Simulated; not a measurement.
# HfScSi2(001) (Amm2 bulk, slab 13 Å thick): what a tunnelling microscope would see, part 2 of 2

The task: relax HfScSi2(001) (Amm2 bulk, slab 13 Å thick) and compute the vacuum tail of its states by energy, as an STM tip samples it.

DFT PBE, scalar-relativistic, plane waves, PAW. The steps go on from the part before.

**3. Densities by energy window**

The windows are in eV from the zero of bias; a denser mesh resolves them.

input.yaml reads:

```yaml
crystal:
  lattice:
    - [3.69709719, 0.0, 0.0]
    - [0.0, 3.83118204, 0.0]
    - [0.0, 0.0, 29.6012657966]
  atoms:
    - { symbol: Hf, position: [0.5, 0.5, 0.2871498827] }
    - { symbol: Si, position: [0.0, 0.0, 0.3062874886] }
    - { symbol: Si, position: [0.5, 0.0, 0.36062284] }
    - { symbol: Sc, position: [0.0, 0.5, 0.3808950738] }
    - { symbol: Hf, position: [0.5, 0.0, 0.4531274096] }
    - { symbol: Si, position: [0.0, 0.5, 0.4722650053] }
    - { symbol: Si, position: [0.5, 0.5, 0.5267740463] }
    - { symbol: Sc, position: [0.0, 0.0, 0.5469790387] }
    - { symbol: Hf, position: [0.5, 0.5, 0.6201901774] }
    - { symbol: Si, position: [0.0, 0.0, 0.6380991442] }
    - { symbol: Si, position: [0.5, 0.0, 0.6944520665] }
    - { symbol: Sc, position: [0.0, 0.5, 0.7096802243] }
basis:
  ecutwfc: 420.0
  fft_grid_basis: typed
kpoints:
  mp_grid: { grid: [14, 13, 1] }
hamiltonian:
  xc: pbe
  pseudopotentials: { kind: paw }
scf:
  occupations: { method: gaussian, width: 0.1 }
output:
  forces: true
  eigenvalues: true
  band_densities:
    - { e_range: [-2.0, -1.0] }
    - { e_range: [-1.0, -0.5] }
    - { e_range: [-0.5, -0.25] }
    - { e_range: [-0.25, 0.0] }
    - { e_range: [0.0, 0.25] }
    - { e_range: [0.25, 0.5] }
    - { e_range: [0.5, 1.0] }
    - { e_range: [1.0, 1.5] }
  band_residual_tolerance: 1.0e-05
  write_potential: true
  elf: true
  write_density: true
  volumetric_format: npy
efield:
  axis: 3
  dipole_correction: true
  ramp_width: 0.04
checkpoint:
  read: start.run
  write: ck
  compress: false
  write_wavefunctions: false
  write_every: 100000
```

Run with:

```console
dft run input.yaml --threads 1 --pin off --max-ram 2211MiB --backend cpu --events-out ev --progress --plain --runs-dir out
```

Output:

```text
Warning: RAYON_NUM_THREADS=1 ignored (pool sized by the plan → 1); use --threads N
Engine: dft, aarch64-unknown-linux-gnu
Pseudopotentials: kind: paw
Pseudopotential: Hf, paw, valence charge 26, recommended cutoff 420 eV (normal), Hf.paw
Pseudopotential: Si, paw, valence charge 4, recommended cutoff 420 eV (normal), Si.paw
Pseudopotential: Sc, paw, valence charge 11, recommended cutoff 420 eV (normal), Sc.paw
Functional definition: PBE
  parameter kappa = 0.804
  parameter beta = 0.06672455060314922
  exchange = pbe_x(kappa = kappa, mu = beta*pi^2/3)
  correlation = pbe_c(beta = beta)
Crystal: 12 atoms, lattice volume = 419.280 Å³
Basis set: ecut = 420 eV, 8191 PW (Γ), exchange–correlation on 50×54×400 points (8 copies of the dense FFT grid, shifted against one another)
Bands: 81, of which v1, the nominal top of the filled ones, is band 68 counted from 1 (67 counted from 0)
Symmetry: 4 space group operations
Space group: Pmm2 (ITA 25), of the structure as read, at distance tolerance 7.5e-5 Å
k-points: 56 of 182
Non-local potential: Hf, projectors of the file, l = 0: 3, l = 1: 2, l = 2: 2, l = 3: 3
Non-local potential: Si, projectors of the file, l = 0: 2, l = 1: 2, l = 2: 2
Non-local potential: Sc, projectors of the file, l = 0: 3, l = 1: 2, l = 2: 3, l = 3: 1
PAW form: soft (Blöchl's): semilocal exchange-correlation on the pseudo side does not see the compensation charge
PAW one-centre angular grid: Hf, 590 points (default); XC on 64 Gauss nodes
PAW one-centre angular grid: Si, 110 points (default); XC on 64 Gauss nodes
PAW one-centre angular grid: Sc, 590 points (default); XC on 64 Gauss nodes
Initial density: read from a saved state, or passed on in memory by an earlier SCF of this step, an earlier step, the calling program or the single point that the run made first
Stability of the state it starts from, as read at its close in the unpolarized treatment: not read negative (Ritz values of 1 − χ₀K, real part plus size of imaginary part, from 1.3 to 1.6, by its mixing steps under the symmetry group of the SCF that read it)
Initial wavefunctions: pseudopotential atomic-orbital guess
Functional: x = pbe(κ = 0.804, μ = 0.2195149727645171), c = pbe(β = 0.06672455060314922)
iter 1 solved again at ethr=2.22e-5 eV; its pass at ethr=3.10e-3 eV (dr2=2.99e-2 eV) is discarded
SCF iter   1: F=—  HF=-57393.158467 eV  |F-HF|=—  |Δ(HF+E_count)|=         —  Δρ=5.42e-4  dr2=3.17e-2  ethr=2.22e-5  p=0.053 e·Å  D=2.29e-2 V/Å  ΔV_dip=-0.68 eV  dr2_dipole=2.15e-2  V_vac-E_F(+/−)=2.52/3.20 eV  ⟨swp⟩=2.5  Hψ=26444  notcnv=0
efield: sawtooth ramp at fractional position 0.9800 (handed on by an earlier solve), width 0.0400; the density the first Hamiltonian is built on has a dipole p = 0.053 e·Å; the dipole correction subtracts the counter field D = 2.29e-2 V/Å, which shifts the + side's vacuum level by -0.68 eV against the − side's; the planar-averaged density in the ramp window peaks in size at 8.6e-7 e/Å³
preconditioner: auto → LDOS  [metal: Δε(μ)=0.021 eV  Ē_g=9.507 eV  σ=0.100 eV  W_gap=0.12  n_scr=80 (ndim 8)  ℏωp=16.9 eV  f_vac=0.460  D(μ)=6.02/eV (n_scr^D=14)  β→1.0]
SCF iter   2: F=—  HF=-57393.157839 eV  |F-HF|=—  |Δ(HF+E_count)|=   6.28e-4  Δρ=1.49e-4  dr2=3.08e-4  ethr=2.22e-5  p=0.054 e·Å  D=2.33e-2 V/Å  ΔV_dip=-0.69 eV  dr2_dipole=2.63e-6  V_vac-E_F(+/−)=2.50/3.19 eV  ⟨swp⟩=1.0  Hψ=4537  notcnv=0
SCF iter   3: F=—  HF=-57393.157913 eV  |F-HF|=—  |Δ(HF+E_count)|=   7.48e-5  Δρ=6.05e-5  dr2=6.23e-5  ethr=2.28e-7  p=0.054 e·Å  D=2.33e-2 V/Å  ΔV_dip=-0.69 eV  dr2_dipole=2.08e-5  V_vac-E_F(+/−)=2.49/3.18 eV  ⟨swp⟩=2.4  Hψ=7683  notcnv=0
SCF iter   4: F=—  HF=-57393.157234 eV  |F-HF|=—  |Δ(HF+E_count)|=   6.80e-4  Δρ=4.10e-5  dr2=1.64e-5  ethr=4.62e-8  p=0.054 e·Å  D=2.33e-2 V/Å  ΔV_dip=-0.69 eV  dr2_dipole=2.42e-6  V_vac-E_F(+/−)=2.48/3.17 eV  ⟨swp⟩=2.0  Hψ=7840  notcnv=0
SCF iter   5: F=—  HF=-57393.157232 eV  |F-HF|=—  |Δ(HF+E_count)|=   1.84e-6  Δρ=1.37e-5  dr2=4.53e-6  ethr=1.21e-8  p=0.054 e·Å  D=2.33e-2 V/Å  ΔV_dip=-0.69 eV  dr2_dipole=1.60e-6  V_vac-E_F(+/−)=2.48/3.17 eV  ⟨swp⟩=2.0  Hψ=7825  notcnv=0
SCF iter   6: F=—  HF=-57393.157232 eV  |F-HF|=—  |Δ(HF+E_count)|=   1.76e-7  Δρ=5.93e-6  dr2=3.70e-7  ethr=3.35e-9  p=0.054 e·Å  D=2.33e-2 V/Å  ΔV_dip=-0.69 eV  dr2_dipole=3.55e-9  V_vac-E_F(+/−)=2.48/3.17 eV  ⟨swp⟩=2.0  Hψ=7832  notcnv=0
SCF iter   7: F=-57393.157232 eV  HF=-57393.157232 eV  |F-HF|=9.33e-8  |Δ(HF+E_count)|=   3.65e-9  Δρ=2.41e-6  dr2=8.17e-8  ethr=7.41e-11  p=0.054 e·Å  D=2.32e-2 V/Å  ΔV_dip=-0.69 eV  dr2_dipole=1.64e-8  V_vac-E_F(+/−)=2.48/3.17 eV  ⟨swp⟩=25.4  Hψ=45221  notcnv=0
SCF 1 converged in 7 iterations: F = -57393.157232 eV  dr2 = 8.17e-8
  Residual-converged pass: ⟨swp⟩=1.0  Hψ=4760  notcnv=0  max |occ|·‖R‖ = 7.1e-9 eV (tolerance 1.0e-8 eV)  dr2=8.17e-8  dr2_onsite=2.66e-8  max |Δocc| = 1.2e-10
NSCF: frozen V_eff on 42 k-points
efield: sawtooth ramp at fractional position 0.9800 (kept from the solve that this one continues, or follows in the run), width 0.0400; the density the first Hamiltonian is built on has a dipole p = 0.054 e·Å; the dipole correction subtracts the counter field D = 2.32e-2 V/Å, which shifts the + side's vacuum level by -0.69 eV against the − side's; the planar-averaged density in the ramp window peaks in size at 7.7e-7 e/Å³
WARN: The output density's exchange-correlation potential varies sharply where the density is thin. Do not read a vacuum level from v_tot or v_xc, or from such a field of the output density. On a cell that repeats whose density bears no net charge and no dipole along the vacuum's axis use v_es (v_loc + v_h of the components); under efield.dipole_correction with no amplitude use v_es + v_field, which holds any external_charges[].barrier, or the levels of the report's work_function block, which leave it out; under a non-zero efield.amplitude the vacuum is tilted and has no level; on a cell that repeats and bears such a dipole with no correction it is tilted too, and efield.dipole_correction with no amplitude gives each side of its ramp a level where efield: is served; in a cell that repeats whose density bears a net charge (total_charge, or a fill off its count) it is curved and has none; of a slab under crystal.periodic whose density bears no net charge use v_es, which has a level on each side, short of where the two are joined; of another it falls or rises all the way out and has none; of a slab beside external_charges read slab_vacuum_level instead, which it has where they leave it neutral. The grid or the basis barely resolves most such structure, and the values can differ between equally converged runs; as a rule a tighter scf.convergence.dr2_threshold does not remove it. Where the density itself ripples (under the LDA too) a higher basis.ecutwfc lessens it. The files hold the spikes' plane waves up to the density's cutoff. Files: v_tot_of_output_density and the like, and their columns of v_z.tsv (output.write_potential); v_xc_of_output_density and the like, and their columns of v_comp_z.tsv (output.write_potential_components). Measured: with its Gaussian average of σ = 0.25 Å subtracted twice, the exchange-correlation potential is over 0.1 eV at 1587 of the grid points where the equally averaged density (valence and model cores) is under 1e-3 e/Å³, and 0.957 eV at the most among them, at an averaged density of 8.7e-8 e/Å³. The input density's (outcome.potential() and, of a run that writes arrays, v_tot and v_xc) is over 0.1 eV, so measured, at 1 points of its own thin density, 0.118 eV at the most. See output.write_potential in the manual, Limitations
SCF converged after 7 iterations
Free energy (F): -57393.157232 eV
Harris-Foulkes:  -57393.157232 eV  (|F-HF|=9.33e-8)
Internal energy: -57393.127027 eV  (E = F + TS)
E sigma→0 (E₀):  -57393.142129 eV
Entropy (-TS):   -0.030205 eV (-2.517 meV/atom)
Fermi energy:    5.731966 eV
Dipole field:    D = 0.023356 V/Å  (p = 0.054119 e·Å, saw-weighted, corrected)
Work function:   Φ+ = 2.4789 eV   Φ− = 3.1703 eV
Levels:          The Fermi level and band energies are counted from a zero that moves with the ramp; work functions are not
--- Per-component energies (eV) ---
  E_band       = -1651.637711
  E_kinetic    = 2309.628228
  E_local      = -170073.784492  (includes V_loc(G=0)·N_el)
  E_nonlocal   = -3331.044356
  E_hartree    = 83503.445682
  E_xc         = -1551.431729
  E_vxc        = -1476.684844  (∫ρ·V_xc dr)
  E_paw        = -26723.427565  (= ΣΔE_a)
  E_vpaw       = 3911.924271  (= ΣTr[D̂ρ^β])
  E_aug_tail   = 0.000065  (compensation charges beyond the density's cutoff)
  E_efield     = 0.000632  (sawtooth field / dipole correction)
  E_vefield    = 1.467504  (∫n·V_field dr)
  E_ewald      = 58473.486508
  E_smearing   = -0.030205  (= −TS)
  E_closure    = -0.000000  (closes the sum)
  Σ components = -57393.157232   (vs F -57393.157232, Δ=0.00e0)
--- Forces (eV/Å), atoms counted from 1 ---
  atom   1  Hf     0.00000000     0.00000000     0.94924057
  atom   2  Si    -0.00000000     0.00000000    -0.94501724
  atom   3  Si     0.00000000     0.00000000     0.14598829
  atom   4  Sc    -0.00000000     0.00000000    -0.22116674
  atom   5  Hf    -0.00000000     0.00000000    -0.05593567
  atom   6  Si     0.00000000     0.00000000     0.10462870
  atom   7  Si     0.00000000     0.00000000     0.03810360
  atom   8  Sc    -0.00000000     0.00000000    -0.03362016
  atom   9  Hf    -0.00000000     0.00000000    -0.04818398
  atom  10  Si    -0.00000000     0.00000000    -0.01709890
  atom  11  Si     0.00000000     0.00000000     0.06630777
  atom  12  Sc     0.00000000     0.00000000     0.01656007
  max |Σ_I F_I| component: 1.94e-4 eV/Å
--- Band table (eV; the first three rows and the last of 56) ---
  k-point 0: bands = ["-56.8764", "-56.2413", "-56.1936", "-44.0025", "-43.3544", "-43.3046", "-25.6890", "-25.4550", "-25.4406", "-24.9632", "-24.9448", "-24.9007", "-24.8885", "-24.8682", "-24.8326", "-22.8266", "-22.5970", "-22.5790", "-22.0404", "-22.0395", "-22.0027", "-21.9862", "-21.9787", "-21.9362", "-6.9150", "-6.8974", "-6.8957", "-6.8765", "-6.8640", "-6.8069", "-6.8064", "-6.2700", "-6.2443", "-6.2381", "-6.2378", "-6.2224", "-6.2216", "-6.2135", "-6.2103", "-6.1901", "-6.1887", "-6.1857", "-6.1806", "-6.1754", "-6.1692", "-5.7118", "-5.5543", "-5.3155", "-1.9664", "-1.5461", "-1.1017", "2.2657", "2.6878", "3.0668", "3.3354", "3.3674", "3.3965", "3.4613", "3.5918", "3.5941", "3.6785", "3.7098", "3.8334", "4.4197", "4.5862", "5.1672", "5.8685", "5.9544", "6.3936", "6.6290", "6.6328", "6.7478", "6.7626", "6.9700", "7.0660", "7.3322", "7.4490", "7.6964", "7.8706", "7.8748", "7.9562"]
[... 3 lines left out ...]
--- Band densities, each state counted as filled ---
  window                                       electrons  max residual (eV)  cut levels
  e_range: [-2, -1]                             5.824176             3.2e-9           0
  e_range: [-1, -0.5]                           2.813187             3.2e-9           0
  e_range: [-0.5, -0.25]                        1.252747             3.3e-9           0
  e_range: [-0.25, 0]                           1.450549             4.7e-9           0
  e_range: [0, 0.25]                            2.549451             4.9e-6           0
  e_range: [0.25, 0.5]                          2.725275             3.5e-6           0
  e_range: [0.5, 1]                             3.912088             3.4e-6           0
  e_range: [1, 1.5]                             3.747253             3.4e-6           0
```

Run time: 20 min. Hardware: 1 thread of Arm Neoverse N1, shared host; peak memory 1.7 GiB.

From the log: work function 2.48 eV (top face), 3.17 eV (bottom face); dipole along +c 0.054 e·Å per cell.

band_densities.tsv:

```
# window	n_electrons	max_residual_ev	n_cut_levels
# fermi_ev = 5.731966
# range_zeros_ev = 5.731966
# range_zeros_ev: from where a range's energies are measured, in spin up and in spin down where the run solves two channels
e_range_-2_-1	5.824176	3.238e-9	0
e_range_-1_-0.5	2.813187	3.188e-9	0
e_range_-0.5_-0.25	1.252747	3.334e-9	0
e_range_-0.25_0	1.450549	4.667e-9	0
e_range_0_0.25	2.549451	4.922e-6	0
e_range_0.25_0.5	2.725275	3.483e-6	0
e_range_0.5_1	3.912088	3.379e-6	0
e_range_1_1.5	3.747253	3.421e-6	0
```

**4. Tersoff–Hamann images**

Images follow the Tersoff–Hamann model: the current is the local density of the sample's states between the Fermi level and the bias, at the tip's centre.

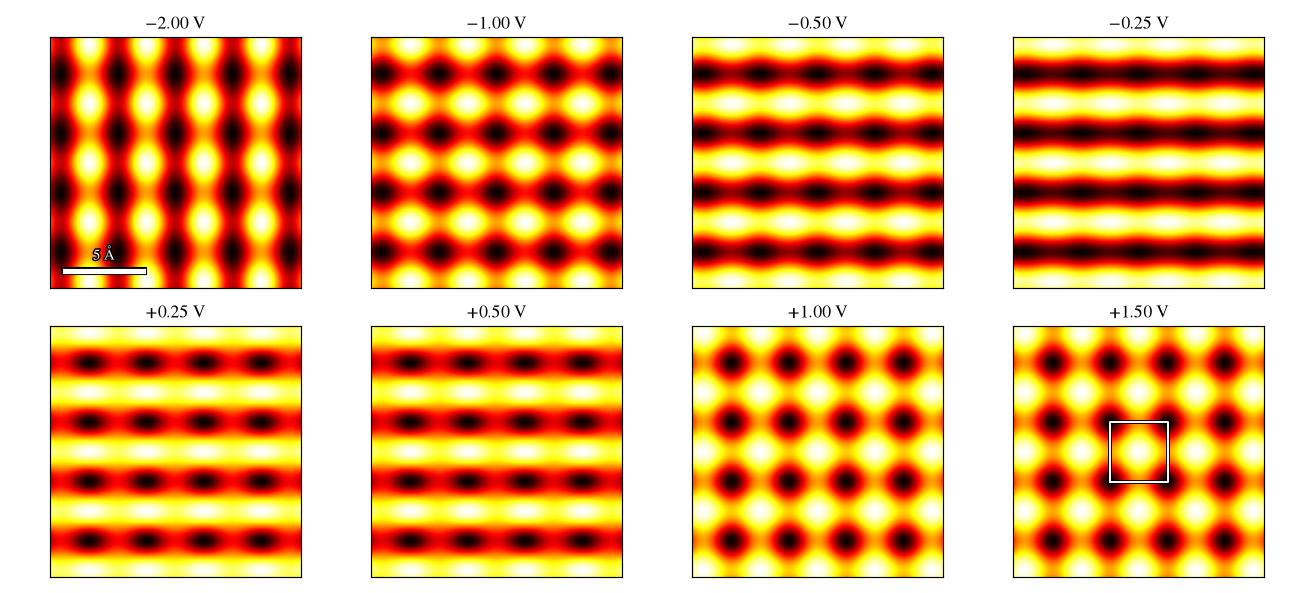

Constant-current images of HfScSi2(001) (Amm2 bulk, slab 13 Å thick) at 8 sample biases, each on its own colour scale; the last shows the surface cell.

How do the images change with bias?

```
   bias  set point (e/Å³)  corrugation                               brightest over
−2.00 V        1.2 × 10⁻⁴        12 pm  Hf atoms about 2.6 Å below slab's top atoms
−1.00 V        9.9 × 10⁻⁵        13 pm  Hf atoms about 2.6 Å below slab's top atoms
−0.50 V        8.3 × 10⁻⁵        13 pm  Hf atoms about 2.6 Å below slab's top atoms
−0.25 V        6.1 × 10⁻⁵        12 pm  Hf atoms about 2.6 Å below slab's top atoms
+0.25 V        2.7 × 10⁻⁴        12 pm  Hf atoms about 2.6 Å below slab's top atoms
+0.50 V        6.7 × 10⁻⁴        14 pm  Hf atoms about 2.6 Å below slab's top atoms
+1.00 V        1.3 × 10⁻³        20 pm                                 top Sc atoms
+1.50 V        2.0 × 10⁻³        33 pm                                 top Sc atoms
```

The slab has states at the Fermi level, though not all of them need reach the top face. Its work function (top face) is 2.48 eV.

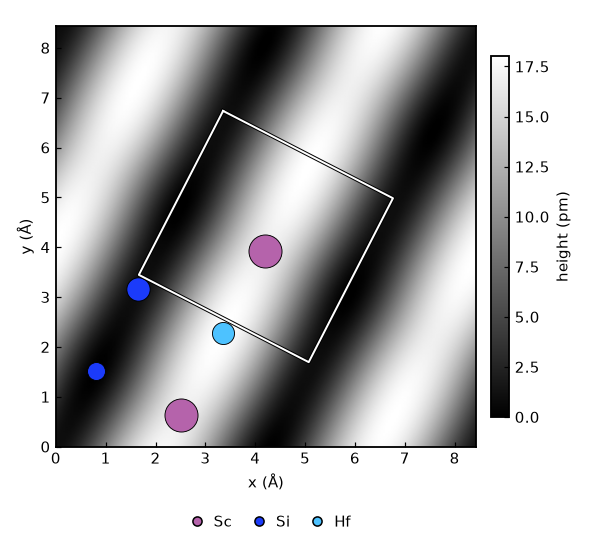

Constant-current image at a set point of 1.3 × 10⁻⁴ e/Å³, bias −0.25 V (filled states); exposed atoms are drawn over one corner and one cell is outlined.

The brightest spots lie over the Hf atoms about 2.6 Å below the slab's top atoms; the darkest points are over the Si atoms about 2.1 Å below the slab's top atoms. The corrugation is 18 pm at a mean tip height of 3.5 Å.

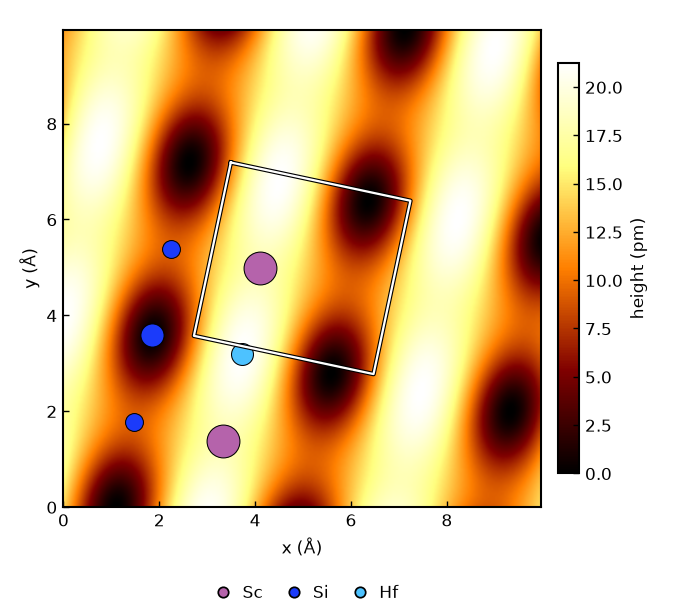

Constant-current image at a set point of 5.4 × 10⁻⁴ e/Å³, bias +0.25 V (empty states); exposed atoms are drawn over one corner and one cell is outlined.

The brightest spots lie over the Hf atoms about 2.6 Å below the slab's top atoms; the darkest points are over the Si atoms about 0.5 Å below the slab's top atoms. The corrugation is 21 pm at a mean tip height of 3.5 Å.

**5. More from the same densities**

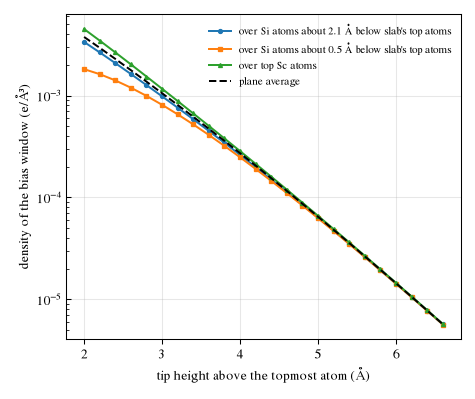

Approach curves over HfScSi2(001) (Amm2 bulk, slab 13 Å thick) at a sample bias of +0.25 V.

Estimate the decay constant and the apparent barrier, and compare with the vacuum level.

Near 4 Å the plane average falls as exp(−1.40 z/Å), a factor of 4 per ångström, which gives an apparent barrier of 1.9 eV (0.952 eV Å² times the slope squared). The vacuum level lies 2.48 eV above zero bias.

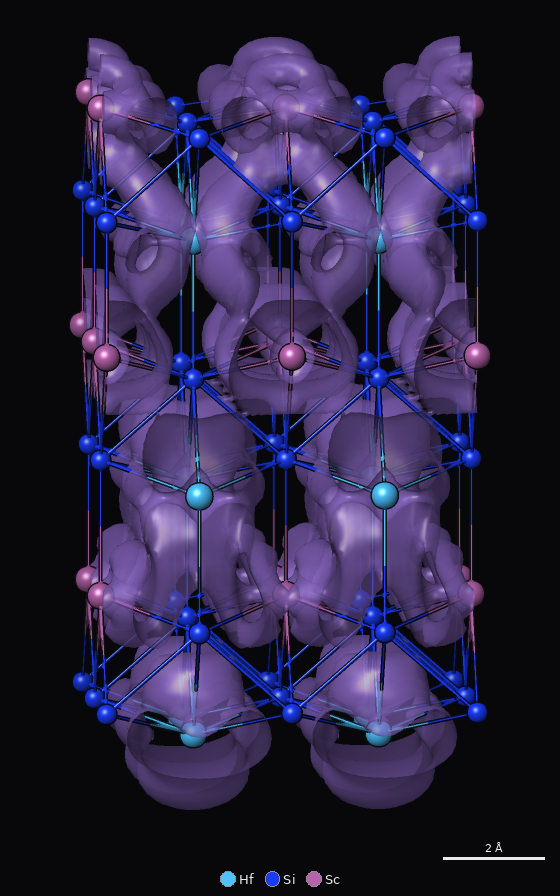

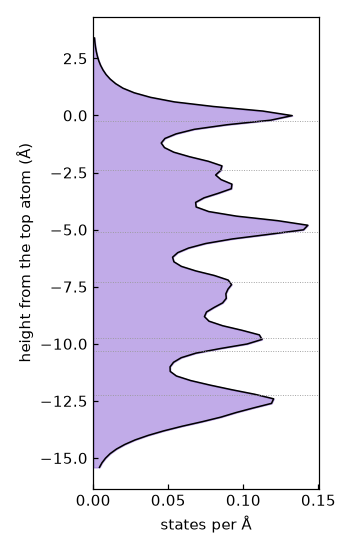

Density of all states between −0.50 and −0.25 eV from the Fermi level in HfScSi2(001) (Amm2 bulk, slab 13 Å thick): purple isosurface at 5.9 × 10⁻³ e/Å³, seen from the side, and its sum over planes (dotted lines mark the atomic planes).

The density is that of the smooth PAW orbitals, smoothed near the nuclei.

How is this energy window spread over the atomic planes?

The window holds 1.3 states per cell. Shares by plane, top to bottom: ScSi 15 %, HfSi 15 %, ScSi 18 %, HfSi 14 %, Sc 11 %, Si 7 %, HfSi 20 %. The states spread through the slab.

**6. Results**

The summary covers parts 1 to 2.

| quantity | value |
| --- | --- |
| work function, top face | 2.48 eV |
| gap of the slab on its mesh | none (metal) |
| corrugation at −0.25 V, tip 3.5 Å up | 18 pm |
| corrugation at +0.25 V, tip 3.5 Å up | 21 pm |

What this shows: At −0.25 V the brightest spots lie over the Hf atoms about 2.6 Å below the slab's top atoms; the darkest points are over the Si atoms about 2.1 Å below the slab's top atoms. At +0.25 V the brightest spots lie over the Hf atoms about 2.6 Å below the slab's top atoms; the darkest points are over the Si atoms about 0.5 Å below the slab's top atoms. A real tip's own states and forces would change the contrast.
